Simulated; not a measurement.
## Single-point calculation of Lu₂CCl₂ (part 1 of 2)

- system: Lu₂CCl₂ (R-3m, 25 atoms in the cell)
- method: DFT PBEsol, scalar-relativistic, plane waves, PAW, no spin polarisation

The structure derives from a Materials Project entry. It belongs to a series of runs on one base structure; here: the perfect crystal in a cell of 25 atoms. Figures and captions count atoms from 1; the log counts them from 0 in places.

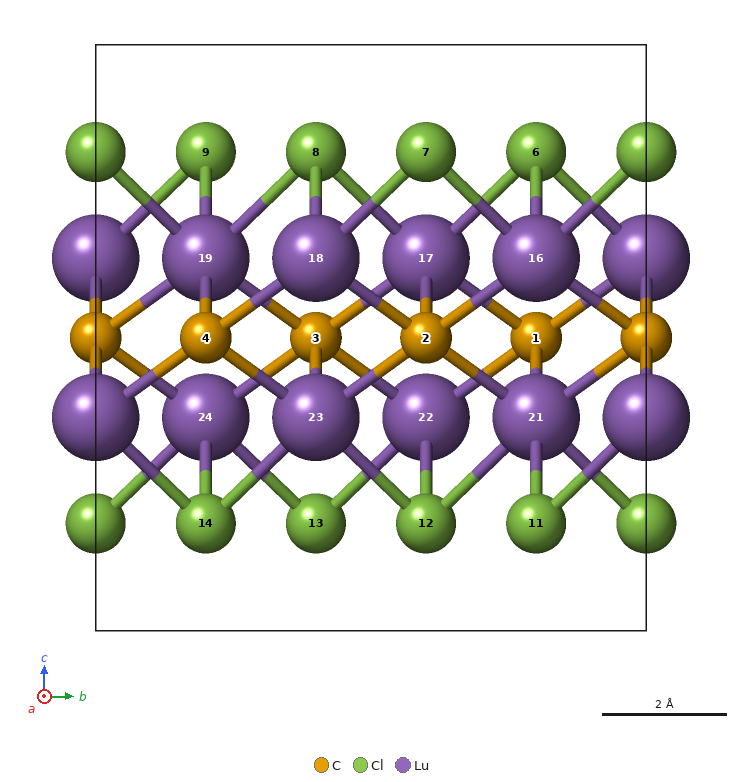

*The input geometry (ball-and-stick view of the cell of the calculation, along the a axis; atoms are numbered from 1 in the order of the input). An atom can appear more than once, as a periodic image.*

Near neighbours in the periodic cell (some may lie outside the picture): C has 6 Lu at 2.42 Å; Cl has 3 Lu at 2.67 Å; Lu has 3 C at 2.42 Å and 3 Cl at 2.67 Å.

Input file
```yaml
crystal:
  lattice:
    - [5.335277678, -3.0803240036, -6.0e-10]
    - [-1.7784258927, -9.2409720108, -1.7e-09]
    - [1.7784258927, -1.0267746661, -9.4629380469]
  atoms:
    - { symbol: C, position: [0.1, 0.8, 0.5] }
    - { symbol: C, position: [0.7, 0.6, 0.5] }
    - { symbol: C, position: [0.3, 0.4, 0.5] }
    - { symbol: C, position: [0.9, 0.2, 0.5] }
    - { symbol: C, position: [0.5, 0.0, 0.5] }
    - { symbol: Cl, position: [0.3277206638, 0.8, 0.8168380086] }
    - { symbol: Cl, position: [0.9277206638, 0.6, 0.8168380086] }
    - { symbol: Cl, position: [0.5277206638, 0.4, 0.8168380086] }
    - { symbol: Cl, position: [0.1277206638, 0.2, 0.8168380086] }
    - { symbol: Cl, position: [0.7277206638, 0.0, 0.8168380086] }
    - { symbol: Cl, position: [0.8722793362, 0.8, 0.1831619914] }
    - { symbol: Cl, position: [0.4722793362, 0.6, 0.1831619914] }
    - { symbol: Cl, position: [0.0722793362, 0.4, 0.1831619914] }
    - { symbol: Cl, position: [0.6722793362, 0.2, 0.1831619914] }
    - { symbol: Cl, position: [0.2722793362, 0.0, 0.1831619914] }
    - { symbol: Lu, position: [0.7213946079, 0.8, 0.6358161762] }
    - { symbol: Lu, position: [0.3213946079, 0.6, 0.6358161762] }
    - { symbol: Lu, position: [0.9213946079, 0.4, 0.6358161762] }
    - { symbol: Lu, position: [0.5213946079, 0.2, 0.6358161762] }
    - { symbol: Lu, position: [0.1213946079, 0.0, 0.6358161762] }
    - { symbol: Lu, position: [0.4786053921, 0.8, 0.3641838238] }
    - { symbol: Lu, position: [0.0786053921, 0.6, 0.3641838238] }
    - { symbol: Lu, position: [0.6786053921, 0.4, 0.3641838238] }
    - { symbol: Lu, position: [0.2786053921, 0.2, 0.3641838238] }
    - { symbol: Lu, position: [0.8786053921, 0.0, 0.3641838238] }
basis:
  ecutwfc: 420
  xc_grid: 2
kpoints:
  mp_grid: { grid: [3, 3, 2], shift: [0.0, 0.0, 0.5] }
hamiltonian:
  xc: pbesol
scf:
  occupations: { method: gaussian, width: 0.02 }
output:
  forces: true
  stress: true
  eigenvalues: true
  write_density: true
  write_potential: true
  elf: true
  volumetric_format: npy
```

Run as:
```bash
dft run input.yaml --threads 8 --pin off --max-ram 14336MiB --backend cpu --events-out ev --progress --plain --runs-dir out
```

Output
```
Engine: dft, aarch64-unknown-linux-gnu
Pseudopotentials: kind: paw
Pseudopotential: C, paw, valence charge 4, recommended cutoff 420 eV (normal), C.paw
Pseudopotential: Cl, paw, valence charge 7, recommended cutoff 420 eV (normal), Cl.paw
Pseudopotential: Lu, paw, valence charge 25, recommended cutoff 420 eV (normal), Lu.paw
Functional definition: PBEsol
  exchange = pbesol_x
  correlation = pbesol_c
Crystal: 25 atoms, lattice volume = 518.392 Å³
Basis set: ecut = 420 eV, 10141 PW (Γ), exchange–correlation on 90×128×144 points (8 copies of the dense FFT grid, shifted against one another)
Bands: 204, of which v1, the nominal top of the filled ones, is band 170 counted from 1 (169 counted from 0)
Symmetry: 20 space group operations
Space group: R-3m (ITA 166), of the structure as read, at distance tolerance 8.0e-5 Å
k-points: 6 of 18
Non-local potential: C, projectors of the file, l = 0: 2, l = 1: 2, l = 2: 1
Non-local potential: Cl, projectors of the file, l = 0: 2, l = 1: 2, l = 2: 2
Non-local potential: Lu, projectors of the file, l = 0: 3, l = 1: 2, l = 2: 2, l = 3: 3
PAW form: soft (Blöchl's): semilocal exchange-correlation on the pseudo side does not see the compensation charge
PAW frozen core: C, regenerated for the run's functional, and the local potential with it (the file was generated under x = pbe(κ = 0.804, μ = 0.2195149727645171), c = pbe(β = 0.06672455060314922))
PAW frozen core: Cl, regenerated for the run's functional, and the local potential with it (the file was generated under x = pbe(κ = 0.804, μ = 0.2195149727645171), c = pbe(β = 0.06672455060314922))
PAW frozen core: Lu, regenerated for the run's functional, and the local potential with it (the file was generated under x = pbe(κ = 0.804, μ = 0.2195149727645171), c = pbe(β = 0.06672455060314922))
PAW one-centre angular grid: C, 110 points (default); XC on 64 Gauss nodes
PAW one-centre angular grid: Cl, 110 points (default); XC on 64 Gauss nodes
PAW one-centre angular grid: Lu, 590 points (default); XC on 64 Gauss nodes
Initial density: superposition of atomic densities (neutral atoms: chi_scale 0, normalization atom), corrected by the library's trained network
Initial wavefunctions: pseudopotential atomic-orbital guess
Functional: x = pbesol(κ = 0.804, μ = 0.12345679012345678), c = pbesol(β = 0.046)
SCF iter   1: F=—  HF=-157995.863835 eV  |F-HF|=—  |Δ(HF+E_count)|=         —  Δρ=5.86e-3  dr2=2.92e-1  ethr=1.77e-3  ⟨swp⟩=7.2  Hψ=5430  notcnv=0  defer=59
preconditioner: auto → Resta (q_TF=auto, 2.543 Å⁻¹)  ε∞=6.0  [insulator: Δε(μ)=1.015 eV  Ē_g=13.076 eV  σ=0.020 eV  W_gap=1.00  n_scr=144 (ndim 8)  ℏωp=29.2 eV  f_vac=0.151  D(μ)=0.00/eV (n_scr^D=0)  ε∞_Penn≈6.0]
SCF iter   2: F=—  HF=-157995.776467 eV  |F-HF|=—  |Δ(HF+E_count)|=   8.74e-2  Δρ=2.12e-3  dr2=4.12e-2  ethr=8.59e-5  ⟨swp⟩=3.3  Hψ=2520  notcnv=0  defer=168
SCF iter   3: F=—  HF=-157995.772419 eV  |F-HF|=—  |Δ(HF+E_count)|=   4.05e-3  Δρ=7.74e-4  dr2=1.85e-3  ethr=1.21e-5  ⟨swp⟩=2.5  Hψ=1917  notcnv=0  defer=168
SCF iter   4: F=—  HF=-157995.772978 eV  |F-HF|=—  |Δ(HF+E_count)|=   5.59e-4  Δρ=2.98e-4  dr2=4.86e-4  ethr=5.44e-7  ⟨swp⟩=3.7  Hψ=3018  notcnv=0  defer=168
SCF iter   5: F=—  HF=-157995.773338 eV  |F-HF|=—  |Δ(HF+E_count)|=   3.60e-4  Δρ=2.06e-4  dr2=1.71e-4  ethr=1.43e-7  ⟨swp⟩=3.0  Hψ=2547  notcnv=0  defer=168
SCF iter   6: F=—  HF=-157995.773234 eV  |F-HF|=—  |Δ(HF+E_count)|=   1.03e-4  Δρ=6.20e-5  dr2=1.81e-5  ethr=5.03e-8  ⟨swp⟩=3.0  Hψ=2972  notcnv=0  defer=168
SCF iter   7: F=—  HF=-157995.773265 eV  |F-HF|=—  |Δ(HF+E_count)|=   3.08e-5  Δρ=1.59e-5  dr2=2.47e-6  ethr=5.32e-9  ⟨swp⟩=2.3  Hψ=1920  notcnv=0  defer=168
SCF iter   8: F=—  HF=-157995.773271 eV  |F-HF|=—  |Δ(HF+E_count)|=   6.13e-6  Δρ=4.90e-6  dr2=2.57e-7  ethr=7.25e-10  ⟨swp⟩=3.0  Hψ=2470  notcnv=0  defer=168
SCF iter   9: F=-157995.773272 eV  HF=-157995.773272 eV  |F-HF|=2.18e-8  |Δ(HF+E_count)|=   5.60e-7  Δρ=1.58e-6  dr2=2.27e-8  ethr=2.94e-11  ⟨swp⟩=23.2  Hψ=16331  notcnv=0
SCF 1 converged in 9 iterations: F = -157995.773272 eV  dr2 = 2.27e-8
  greatest PAW one-centre occupation: 0.998 electrons in one spin orbital (limit 2), on the Lu atom at site 24 (counted from 0), in its partial waves of l = 0
```

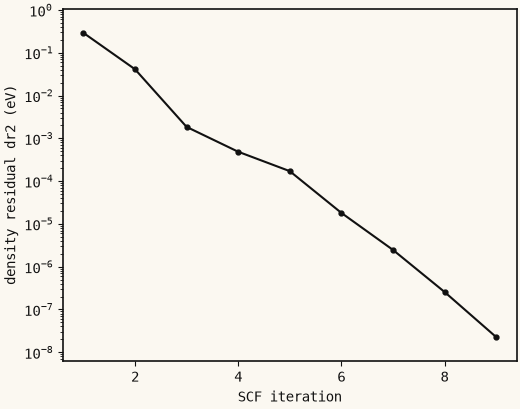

*Convergence of the self-consistent field: density residual dr2 against the SCF iteration.*

The residual falls at every step.

```
SCF converged after 9 iterations
Free energy (F): -157995.773272 eV
Harris-Foulkes:  -157995.773272 eV  (|F-HF|=2.18e-8)
Internal energy: -157995.773272 eV  (E = F + TS)
E sigma→0 (E₀):  -157995.773272 eV
Fermi energy:    9.890385 eV
--- Per-component energies (eV) ---
  E_band       = -565.584967
  E_kinetic    = 6268.178665
  E_local      = -102718.624377  (includes V_loc(G=0)·N_el)
  E_nonlocal   = 6230.684018
  E_hartree    = 45136.912995
  E_xc         = -3481.198223
  E_vxc        = -4109.518192  (∫ρ·V_xc dr)
  E_paw        = -79443.807528  (= ΣΔE_a)
  E_vpaw       = 3489.852707  (= ΣTr[D̂ρ^β])
  E_aug_tail   = 0.001230  (compensation charges beyond the density's cutoff)
  E_ewald      = -30000.731552
  E_core_change = 12.811500  (= ΣΔE_core)
  E_smearing   = -0.000000  (= −TS)
  E_closure    = -0.000000  (closes the sum)
  Σ components = -157995.773272   (vs F -157995.773272, Δ=0.00e0)
--- Forces (eV/Å), atoms counted from 1 ---
  atom   1  C      0.00000000    -0.00000000    -0.00000000
  atom   2  C      0.00000000     0.00000000    -0.00000000
  atom   3  C      0.00000000    -0.00000000     0.00000000
  atom   4  C      0.00000000    -0.00000000    -0.00000000
  atom   5  C     -0.00000000     0.00000000    -0.00000000
  atom   6  Cl     0.00034004    -0.00019632     0.00426248
  atom   7  Cl     0.00034004    -0.00019632     0.00426248
  atom   8  Cl     0.00034004    -0.00019632     0.00426248
  atom   9  Cl     0.00034004    -0.00019632     0.00426248
  atom  10  Cl     0.00034004    -0.00019632     0.00426248
  atom  11  Cl    -0.00034004     0.00019632    -0.00426248
  atom  12  Cl    -0.00034004     0.00019632    -0.00426248
  atom  13  Cl    -0.00034004     0.00019632    -0.00426248
  atom  14  Cl    -0.00034004     0.00019632    -0.00426248
  atom  15  Cl    -0.00034004     0.00019632    -0.00426248
  atom  16  Lu    -0.00163225     0.00094238    -0.00404244
  atom  17  Lu    -0.00163225     0.00094238    -0.00404244
  atom  18  Lu    -0.00163225     0.00094238    -0.00404244
  atom  19  Lu    -0.00163225     0.00094238    -0.00404244
  atom  20  Lu    -0.00163225     0.00094238    -0.00404244
  atom  21  Lu     0.00163225    -0.00094238     0.00404244
  atom  22  Lu     0.00163225    -0.00094238     0.00404244
  atom  23  Lu     0.00163225    -0.00094238     0.00404244
  atom  24  Lu     0.00163225    -0.00094238     0.00404244
  atom  25  Lu     0.00163225    -0.00094238     0.00404244
  max |Σ_I F_I| component: 8.67e-18 eV/Å
--- Stress (GPa, compression-positive) ---
       -0.042664       0.003797       0.003133
        0.003797      -0.038280      -0.001809
        0.003133      -0.001809       0.020854
  P = ⅓ Tr σ = -0.0200 GPa (-0.200 kbar)
--- Band table (eV; the first three rows and the last of 6) ---
  k-point 0: bands = ["-45.2828", "-45.2642", "-45.2642", "-45.2552", "-45.2552", "-45.2531", "-45.2491", "-45.2491", "-45.2483", "-45.2483", "-16.3250", "-16.2888", "-16.2888", "-16.2528", "-16.2528", "-16.2364", "-16.2364", "-16.1951", "-16.1951", "-16.1180", "-16.1180", "-16.0905", "-16.0905", "-16.0151", "-16.0151", "-15.9720", "-15.9720", "-15.9474", "-15.9474", "-15.9322", "-15.9322", "-15.9296", "-15.9188", "-15.9188", "-15.9024", "-15.9023", "-15.8835", "-15.8835", "-15.8397", "-15.8396",
      "-6.3611", "-6.2667", "-5.9912", "-5.9912", "-5.9465", "-5.9465", "-5.8563", "-5.8563", "-5.8397", "-5.8397", "0.4740", "1.2142", "1.2142", "1.5176", "1.5176", "4.3102", "4.3612", "4.3612", "4.4883", "4.4883", "4.7303", "4.7303", "4.7983", "4.7983", "5.0853", "5.0853", "5.1157", "5.2908", "5.2908", "5.3475", "5.3475", "5.3511", "5.3511", "5.4523", "5.4523", "5.4879", "5.4879", "5.6045", "5.6045", "5.6201",
      "5.6201", "5.7441", "5.7441", "5.7760", "5.7760", "5.7982", "5.8777", "5.8777", "5.8899", "5.9045", "5.9045", "5.9224", "5.9224", "5.9247", "5.9247", "5.9319", "5.9319", "5.9326", "5.9326", "5.9340", "5.9346", "5.9347", "5.9414", "5.9414", "5.9419", "5.9419", "5.9436", "5.9436", "5.9598", "5.9598", "5.9626", "5.9626", "5.9668", "5.9668", "5.9675", "5.9675", "5.9703", "5.9703", "5.9710", "5.9710",
      "5.9745", "5.9745", "5.9768", "5.9768", "5.9785", "5.9785", "5.9887", "5.9888", "5.9942", "5.9942", "6.0012", "6.0012", "6.0068", "6.0113", "6.0354", "6.0354", "6.0386", "6.0386", "6.0493", "6.0493", "6.0569", "6.0569", "6.0875", "6.0875", "6.1258", "6.1258", "6.2368", "6.2368", "6.2926", "6.2926", "6.3099", "6.4553", "6.4554", "6.7357", "6.7358", "7.6349", "7.6349", "7.9493", "7.9493", "8.2525",
      "8.3390", "8.3390", "8.5543", "8.5543", "8.7057", "8.7057", "8.8379", "8.8379", "9.3532", "9.3534", "11.6085", "11.6085", "11.8312", "11.8312", "12.3148", "12.3148", "12.5716", "12.5717", "12.8211", "13.4513", "13.8815", "13.8815", "13.8896", "14.3949", "14.3949", "14.4598", "14.4598", "14.5600", "14.5600", "14.7714", "14.7715", "14.8038", "14.8039", "14.8218", "14.8218", "15.2273", "15.2273", "15.5875", "15.5875", "15.6259",
      "15.6725", "15.6725", "15.8034", "15.8034"]
```

Cost: the PBEsol single point behind this (25 atoms in its input) took 8.3 s of wall time on 8 threads of Arm Neoverse V2, with a peak memory of 2.8 GiB. The host was shared, so the time is rough. The program was a development build.
